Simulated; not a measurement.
# Carriers in SnO2, part 2 of 4

Wanted: the gap, valleys, effective masses and constant-relaxation-time transport of SnO2.

DFT PBEsol, scalar-relativistic, plane waves, PAW; PAW set soft_1.

So far, gap on the ground-state mesh (eV): step 2 (a first look on a coarse mesh) 2.08.

## Step 3: Relaxing the structure

Gaps and masses hang on the geometry, which is therefore relaxed at this level first.

File input.yaml:

```yaml
crystal:
  lattice:
    - [3.2305756168, 0.0, 0.0]
    - [-1.6152878084, 2.797760553, 0.0]
    - [0.0, 0.0, 10.790562]
  atoms:
    - { symbol: Sn, position: [0.0, 0.0, 0.5] }
    - { symbol: Sn, position: [0.0, 0.0, 0.0] }
    - { symbol: O, position: [0.66666667, 0.33333333, 0.405862] }
    - { symbol: O, position: [0.66666667, 0.33333333, 0.094138] }
    - { symbol: O, position: [0.33333333, 0.66666667, 0.594138] }
    - { symbol: O, position: [0.33333333, 0.66666667, 0.905862] }
kpoints:
  mp_grid: { grid: [9, 9, 2] }
hamiltonian:
  xc: pbesol
  pseudopotentials: { kind: paw, paw: { folder: soft_1 }, xc_functional: pbe }
scf:
  occupations: { method: gaussian, width: 0.02 }
output:
  forces: true
  stress: true
  eigenvalues: true
  write_density: true
  write_potential: true
  elf: true
  volumetric_format: npy
basis:
  ecutwfc: 600.0
relax:
  adjacent_minimum: "off"
  f_tol: 0.005
  max_steps: 80
  cell: { stress_tol: 0.05 }
```

On the command line:

```console
dft run input.yaml --threads 4 --pin off --max-ram 16384MiB --backend cpu --events-out ev --progress --plain --runs-dir out
```

Numbers of over 12 decimals in the logs are rounded to 6 here.

What it wrote:

```text
[...]
Crystal: 6 atoms, lattice volume = 97.529 Å³
Basis set: ecut = 600 eV, 3259 PW (Γ), exchange–correlation on 54×54×180 points (8 copies of the dense FFT grid, shifted against one another)
Bands: 32, of which v1, the nominal top of the filled ones, is band 26 counted from 1 (25 counted from 0)
Symmetry: 24 space group operations
[...]
k-points: 24 of 162
[...]
SCF iter   1: F=—  HF=-14142.700897 eV  |F-HF|=—  |Δ(HF+E_count)|=         —  Δρ=5.35e-2  dr2=2.25e0  ethr=3.10e-3  ⟨swp⟩=6.6  Hψ=3610  notcnv=0
[...]
SCF iter   8: F=-14142.105280 eV  HF=-14142.105279 eV  |F-HF|=4.52e-8  |Δ(HF+E_count)|=   3.57e-6  Δρ=5.72e-6  dr2=2.97e-8  ethr=1.92e-10  ⟨swp⟩=18.8  Hψ=7435  notcnv=0
SCF 1 converged in 8 iterations: F = -14142.105280 eV  dr2 = 2.97e-8
  Residual-converged pass: ⟨swp⟩=1.0  Hψ=864  notcnv=0  max |occ|·‖R‖ = 7.0e-9 eV (tolerance 1.0e-8 eV)  dr2=2.97e-8  dr2_onsite=1.69e-9  max |Δocc| = 0.0e0
[...]
relax step   1: F+E_penalty+E_count = -14142.10527951 eV  Δ(F+E_penalty+E_count) = +0.000e0 eV  max|allowed force component| = 3.911e-1 eV/Å  Δτ_max = 0.0000 Å  P = -4.374 GPa  Ω = 97.529 Å³  (8 SCF iters, dr2 threshold 1.00e-7 eV, accepted)
Crystal: 6 atoms, lattice volume = 96.190 Å³
[...]
iter 1 solved again at ethr=3.96e-5 eV; its pass at ethr=3.10e-3 eV (dr2=2.06e-2 eV) is discarded
[...]
SCF iter   6: F=-14142.157768 eV  HF=-14142.157768 eV  |F-HF|=6.00e-8  |Δ(HF+E_count)|=   1.55e-6  Δρ=6.18e-6  dr2=4.13e-8  ethr=1.15e-9  ⟨swp⟩=13.8  Hψ=6811  notcnv=0
SCF 2 converged in 6 iterations: F = -14142.157768 eV  dr2 = 4.13e-8
relax step   2: F+E_penalty+E_count = -14142.15776811 eV  Δ(F+E_penalty+E_count) = -5.249e-2 eV  max|allowed force component| = 9.744e-2 eV/Å  Δτ_max = 0.0163 Å  P = +0.210 GPa  Ω = 96.190 Å³  energy of the carried Pulay correction = +1.009e-4 eV  (6 SCF iters, dr2 threshold 6.00e-7 eV, accepted)
Crystal: 6 atoms, lattice volume = 97.762 Å³
Basis set: ecut = 600 eV, 3273 PW (Γ), exchange–correlation on 54×54×180 points (8 copies of the dense FFT grid, shifted against one another)
[...]
SCF iter   6: F=-14142.162724 eV  HF=-14142.162724 eV  |F-HF|=1.74e-7  |Δ(HF+E_count)|=   1.84e-6  Δρ=5.89e-6  dr2=4.64e-8  ethr=1.14e-9  ⟨swp⟩=13.8  Hψ=6617  notcnv=0
SCF 3 converged in 6 iterations: F = -14142.162724 eV  dr2 = 4.64e-8
relax step   3: F+E_penalty+E_count = -14142.16272450 eV  Δ(F+E_penalty+E_count) = -4.956e-3 eV  max|allowed force component| = 3.764e-2 eV/Å  Δτ_max = 0.0239 Å  P = +0.338 GPa  Ω = 97.762 Å³  energy of the carried Pulay correction = -1.738e-5 eV  (6 SCF iters, dr2 threshold 5.93e-7 eV, accepted)
[... from here on, the SCF cycles and remarks between the steps are left out ...]
relax step   4: F+E_penalty+E_count = -14142.16453430 eV  Δ(F+E_penalty+E_count) = -1.810e-3 eV  max|allowed force component| = 3.696e-2 eV/Å  Δτ_max = 0.0108 Å  P = +0.236 GPa  Ω = 98.891 Å³  energy of the carried Pulay correction = -1.013e-4 eV  (5 SCF iters, dr2 threshold 6.00e-7 eV, accepted)
relax step   5: F+E_penalty+E_count = -14142.16761269 eV  Δ(F+E_penalty+E_count) = -3.078e-3 eV  max|allowed force component| = 1.927e-3 eV/Å  Δτ_max = 0.0207 Å  P = +0.044 GPa  Ω = 101.348 Å³  energy of the carried Pulay correction = -2.804e-4 eV  (6 SCF iters, dr2 threshold 5.96e-7 eV, accepted)
relax step   6: F+E_penalty+E_count = -14142.16932589 eV  Δ(F+E_penalty+E_count) = -1.713e-3 eV  max|allowed force component| = 2.653e-2 eV/Å  Δτ_max = 0.0310 Å  P = +0.189 GPa  Ω = 104.583 Å³  energy of the carried Pulay correction = -5.095e-4 eV  (7 SCF iters, dr2 threshold 4.35e-8 eV, accepted)
relax step   7: F+E_penalty+E_count = -14142.16991396 eV  Δ(F+E_penalty+E_count) = -5.881e-4 eV  max|allowed force component| = 1.437e-2 eV/Å  Δτ_max = 0.0194 Å  P = +0.078 GPa  Ω = 106.955 Å³  energy of the carried Pulay correction = -6.731e-4 eV  (6 SCF iters, dr2 threshold 1.29e-7 eV, accepted)
relax step   8: F+E_penalty+E_count = -14142.17002908 eV  Δ(F+E_penalty+E_count) = -1.151e-4 eV  max|allowed force component| = 5.770e-3 eV/Å  Δτ_max = 0.0125 Å  P = +0.034 GPa  Ω = 108.543 Å³  energy of the carried Pulay correction = -7.804e-4 eV  (6 SCF iters, dr2 threshold 3.36e-8 eV, accepted)
relax step   9: F+E_penalty+E_count = -14142.17001241 eV  Δ(F+E_penalty+E_count) = +1.667e-5 eV  max|allowed force component| = 2.203e-4 eV/Å  Δτ_max = 0.0053 Å  P = -0.003 GPa  Ω = 109.246 Å³  energy of the carried Pulay correction = -8.274e-4 eV  (7 SCF iters, dr2 threshold 2.08e-9 eV, accepted)
relax step  10: F+E_penalty+E_count = -14142.17000372 eV  Δ(F+E_penalty+E_count) = +8.690e-6 eV  max|allowed force component| = 4.618e-4 eV/Å  Δτ_max = 0.0012 Å  P = +0.006 GPa  Ω = 109.387 Å³  energy of the carried Pulay correction = -8.368e-4 eV  (7 SCF iters, accepted)
Basis set: ecut = 600 eV, 3661 PW (Γ), exchange–correlation on 54×54×200 points (8 copies of the dense FFT grid, shifted against one another)
[...]
SCF iter   6: F=-14142.171002 eV  HF=-14142.171002 eV  |F-HF|=1.15e-10  |Δ(HF+E_count)|=   1.22e-9  Δρ=1.15e-7  dr2=3.10e-11  ethr=1.00e-12  ⟨swp⟩=6.4  Hψ=4603  notcnv=0
SCF 11 converged in 6 iterations: F = -14142.171002 eV  dr2 = 3.10e-11
relax step  11: F+E_penalty+E_count = -14142.17100181 eV  Δ(F+E_penalty+E_count) = -9.981e-4 eV  max|allowed force component| = 1.747e-4 eV/Å  Δτ_max = 0.0000 Å  P = +0.007 GPa  Ω = 109.387 Å³  stress off target by 1.15e-2 GPa  SCF on the basis re-selected at this cell (its energy is not comparable with the rows above)  (6 SCF iters)
basis re-selected at this cell: Δ(F+E_penalty+E_count) = -9.981e-4 eV, ΔP = +0.001 GPa vs the last step (what re-selecting the basis moved, of the pressure what is left beyond the Pulay correction that the steps carried, after the strain that the cell walked since its last selection, with what the two solves' SCF thresholds leave and, on support functions, any second-order correction that the steps lacked; it is no measure of the basis error at this ecutwfc). The dense FFT grid was sized anew with the basis: this SCF ran on 27×27×100 points, the steps before it on 27×27×90, so part of this shift can come from that change (see relax.cell in the input reference). [rest of the remark cut]
SCF converged after 6 iterations
Free energy (F): -14142.171002 eV
[...]
Internal energy: -14142.171002 eV  (E = F + TS)
E sigma→0 (E₀):  -14142.171002 eV
Fermi energy:    4.232595 eV
[...]
--- Forces (eV/Å), atoms counted from 1 ---
  atom   1  Sn    -0.00000000     0.00000000     0.00000000
  atom   2  Sn    -0.00000000    -0.00000000     0.00000000
  atom   3  O     -0.00000000    -0.00000000    -0.00017472
  atom   4  O     -0.00000000    -0.00000000     0.00017472
  atom   5  O      0.00000000     0.00000000     0.00017472
  atom   6  O     -0.00000000     0.00000000    -0.00017472
  max |Σ_I F_I| component: 2.31e-17 eV/Å
--- Stress (GPa, compression-positive) ---
        0.005492       0.000000      -0.000000
        0.000000       0.005492      -0.000000
       -0.000000      -0.000000       0.011460
  P = ⅓ Tr σ = 0.0075 GPa (0.075 kbar)
--- Band table (eV; the first three rows and the last of 24) ---
  k-point 0: bands = [... 22 lower, 2.1986, 2.2010, 2.2010, 2.3777, 5.5383, 5.8546, 8.6474, 8.8160, ... 2 higher]
  k-point 1: bands = [... 22 lower, 2.1998, 2.1998, 2.2801, 2.2801, 5.6951, 5.6951, 8.7354, 8.7354, ... 2 higher]
  k-point 2: bands = [... 22 lower, 2.3261, 2.3289, 2.5081, 2.6333, 6.1626, 6.4248, 9.0676, 9.2851, ... 2 higher]
  k-point 23: bands = [... 22 lower, 2.7242, 2.7242, 2.7710, 2.7710, 9.4225, 9.4225, 12.8653, 12.8653, ... 2 higher]
--- Relaxed structure (10 steps of the walk, 10 accepted, 1 SCFs on fresh bases) ---
  F+E_penalty+E_count = -14142.17100181 eV   max|allowed force component| = 1.747e-4 eV/Å   (the final SCF, on the basis selected at the relaxed cell)
  cell:  # Å, volume = 109.3866 Å³
    - [3.191401, 0, 0.0]
    - [-1.595701, 2.763834, 0.0]
    - [0.0, 0.0, 12.401401]
  atoms:
    - { symbol: Sn, position: [0, 0, 0.5] }
    - { symbol: Sn, position: [0, 0, 1.3396919425024763e-19] }
    - { symbol: O, position: [0.666667, 0.333333, 0.418932] }
    - { symbol: O, position: [0.666667, 0.333333, 0.081068] }
    - { symbol: O, position: [0.333333, 0.666667, 0.581068] }
    - { symbol: O, position: [0.333333, 0.666667, 0.918932] }
```

Wall time 26 s (4 threads of Arm Neoverse V1, shared host); peak memory 0.54 GiB; 99 s of CPU time.

The steps of the relaxation:

| step | energy less that of the first step (eV) | largest force component (eV/Å) | pressure (GPa) | volume (Å³) |
| --- | --- | --- | --- | --- |
| 1 | 0.0000 | 0.3911 | -4.37 | 97.53 |
| 2 | -0.0525 | 0.0974 | 0.21 | 96.19 |
| 3 | -0.0574 | 0.0376 | 0.34 | 97.76 |
| 4 | -0.0593 | 0.0370 | 0.24 | 98.89 |
| 5 | -0.0623 | 0.0019 | 0.04 | 101.35 |
| 6 | -0.0640 | 0.0265 | 0.19 | 104.58 |
| 7 | -0.0646 | 0.0144 | 0.08 | 106.96 |
| 8 | -0.0647 | 0.0058 | 0.03 | 108.54 |
| 9 | -0.0647 | 0.0002 | 0.00 | 109.25 |
| 10 | -0.0647 | 0.0005 | 0.01 | 109.39 |
| 11* | -0.0657 | 0.0002 | 0.01 | 109.39 |

Relaxation steps marked * repeat the geometry before them on a plane-wave basis chosen anew for their cell, so energy and pressure can jump there.

Forces are held to the 24 operations that the run works with; a distortion that breaks them can't arise in this run.

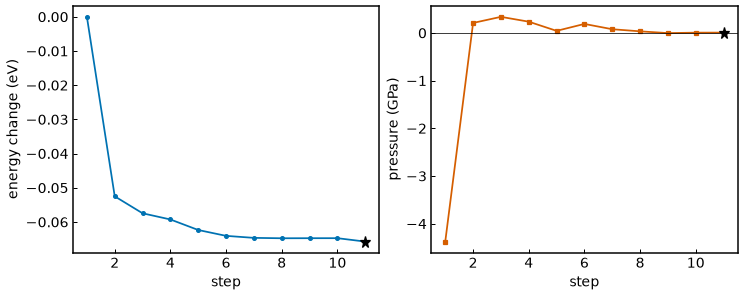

Energy and pressure along the relaxation. Stars mark steps on a basis chosen anew.

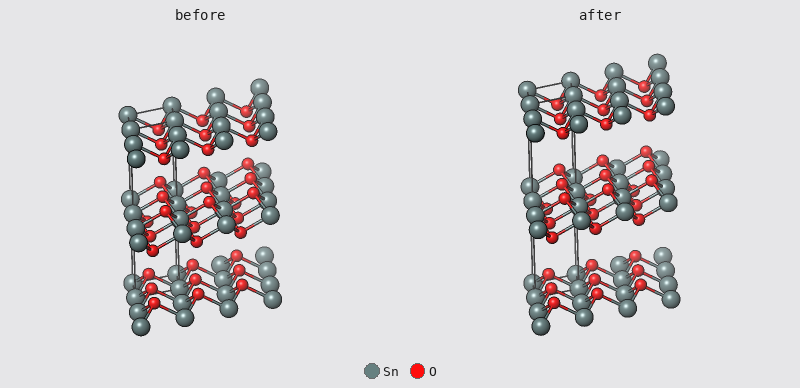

The structure before and after the relaxation, drawn at the same scale. Bonds to atoms that aren't drawn are left out.

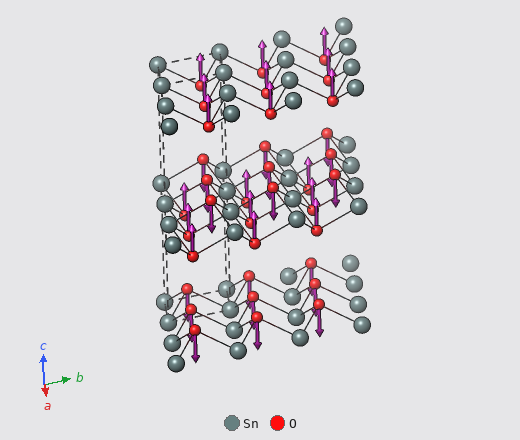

Displacements in the relaxation, exaggerated, measured against the changing cell; the longest in the cell stands for 0.16 Å. Bonds to atoms that aren't drawn are left out. 3×3×1 cells are drawn. Some periodic images of atoms are drawn too.

| cell as run | before | after | change |
| --- | --- | --- | --- |
| a (Å) | 3.231 | 3.191 | -1.2 % |
| b (Å) | 3.231 | 3.191 | -1.2 % |
| c (Å) | 10.791 | 12.401 | +14.9 % |
| volume (Å³/atom) | 16.25 | 18.23 | +12.2 % |

The atoms that moved most (Å, as changes of fractional coordinates times the final cell):

| atom | dx | dy | dz | length |
| --- | --- | --- | --- | --- |
| O4 | 0.000 | 0.000 | -0.162 | 0.162 |
| O3 | 0.000 | 0.000 | 0.162 | 0.162 |
| O5 | 0.000 | 0.000 | -0.162 | 0.162 |
| O6 | 0.000 | 0.000 | 0.162 | 0.162 |

Final coordinates:

```xyz
6
Lattice="3.1914 0.0000 0.0000 -1.5957 2.7638 0.0000 0.0000 0.0000 12.4014" Properties=species:S:1:pos:R:3 pbc="T T T"
Sn    0.0000    0.0000    6.2007
Sn    0.0000    0.0000    0.0000
O     1.5957    0.9213    5.1953
O     1.5957    0.9213    1.0054
O     0.0000    1.8426    7.2061
O     0.0000    1.8426   11.3960
```

Numbers from this step:

| Property | Result |
| --- | --- |
| free energy | -14142.1710 eV |
| pressure | 0.007482 GPa |
| energy per atom | -2357.0285 eV |
| volume per atom | 18.23 Å³/atom |
| VBM k | 0.2222, 0.2222, 0 |
| gap on the ground-state mesh | 2.612 eV |
| direct gap on the ground-state mesh | 3.161 eV |

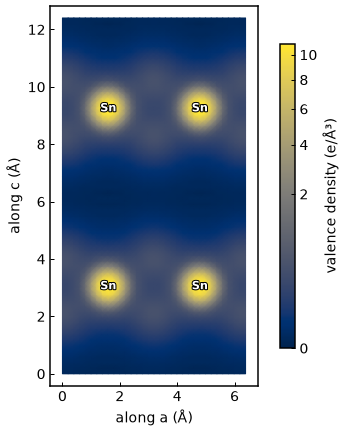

Valence density in the ac plane at fractional y = 0.000, with atoms of Sn within 0.2 Å of it. It is the smooth field of the valence electrons, not physical close to the nuclei. The map starts off the cell's origin, so that atoms lie inside it. The colour scale is stretched toward low values.

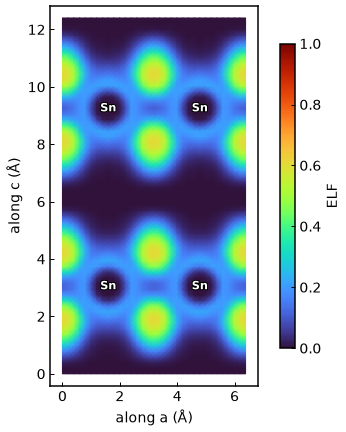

ELF in the ac plane at fractional y = 0.000, with atoms of Sn within 0.2 Å of it. It is the smooth field of the valence electrons, not physical close to the nuclei. The map starts off the cell's origin, so that atoms lie inside it.

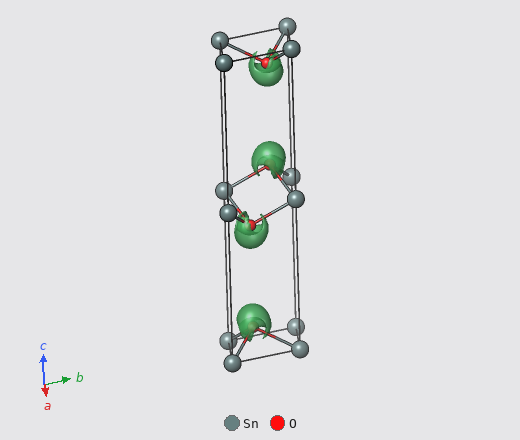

Surface of ELF = 0.8. Bonds to atoms that aren't drawn are left out.

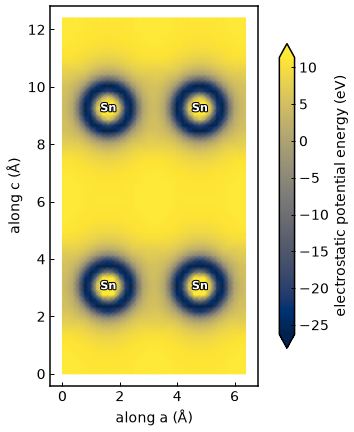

Electrostatic potential energy in the ac plane at fractional y = 0.000, with atoms of Sn within 0.2 Å of it. With pseudopotentials it is smooth inside the atoms' cores, unlike the true potential. The map starts off the cell's origin, so that atoms lie inside it.

## Step 4: Relaxation

This relaxation starts from the cell in which the run before ended, with a plane-wave basis chosen for that cell.

input.yaml, the sections that differ from step 3:

```yaml
crystal:
  lattice:
    - [3.1914010177, 0.0, 0.0]
    - [-1.5957005089, 2.763834355, 0.0]
    - [0.0, 0.0, 12.4014007039]
  atoms:
    - { symbol: Sn, position: [0.0, 0.0, 0.5] }
    - { symbol: Sn, position: [0.0, 0.0, 0.0] }
    - { symbol: O, position: [0.6666666667, 0.3333333333, 0.4189321298] }
    - { symbol: O, position: [0.6666666667, 0.3333333333, 0.0810678702] }
    - { symbol: O, position: [0.3333333333, 0.6666666667, 0.5810678702] }
    - { symbol: O, position: [0.3333333333, 0.6666666667, 0.9189321298] }
# kpoints, hamiltonian, scf, output, basis, relax: as in step 3
```

What it wrote:

```text
[...]
Crystal: 6 atoms, lattice volume = 109.387 Å³
Basis set: ecut = 600 eV, 3661 PW (Γ), exchange–correlation on 54×54×200 points (8 copies of the dense FFT grid, shifted against one another)
Bands: 32, of which v1, the nominal top of the filled ones, is band 26 counted from 1 (25 counted from 0)
Symmetry: 24 space group operations
[...]
k-points: 24 of 162
[...]
cell:  # Å, volume = 109.3866 Å³
    - [3.191401, 2.8867528655457915e-11, 0.0]
    - [-1.595701, 2.763834, 0.0]
    - [0.0, 0.0, 12.4014007039]
  atoms:
    - { symbol: Sn, position: [0.0, 0.0, 0.500000] }
    - { symbol: Sn, position: [0.0, 0.0, 0.0] }
    - { symbol: O, position: [0.666667, 0.333333, 0.418932] }
    - { symbol: O, position: [0.666667, 0.333333, 0.081068] }
    - { symbol: O, position: [0.333333, 0.666667, 0.5810678702] }
    - { symbol: O, position: [0.333333, 0.666667, 0.9189321298] }
[key lines of the parts left out:]
SCF converged after 5 iterations
Free energy (F): -14142.171002 eV
Fermi energy:    4.232598 eV
P = ⅓ Tr σ = 0.0075 GPa (0.075 kbar)
```

Run time: 5.6 s. Hardware: 4 threads; peak memory 0.54 GiB; 21 s of CPU time.

Little changed from the start: no atom moved by 0.005 Å and no cell edge by 0.1 %.

Numbers from this step:

- pressure: 0.007487 GPa

(Part 2 of 4 ends here.)

[Launcher and loader lines and one remark on files are left out of these logs.]

[Logs are printed without paths, hosts, clocks, repeated set-up lines and the standing remarks that a program may print on its own settings, such as how far it seeks lower states.]

[Hosts, paths, dates, database ids (printed as entryN), source tags and the programs' standing remarks are cut or masked in the printed files.]
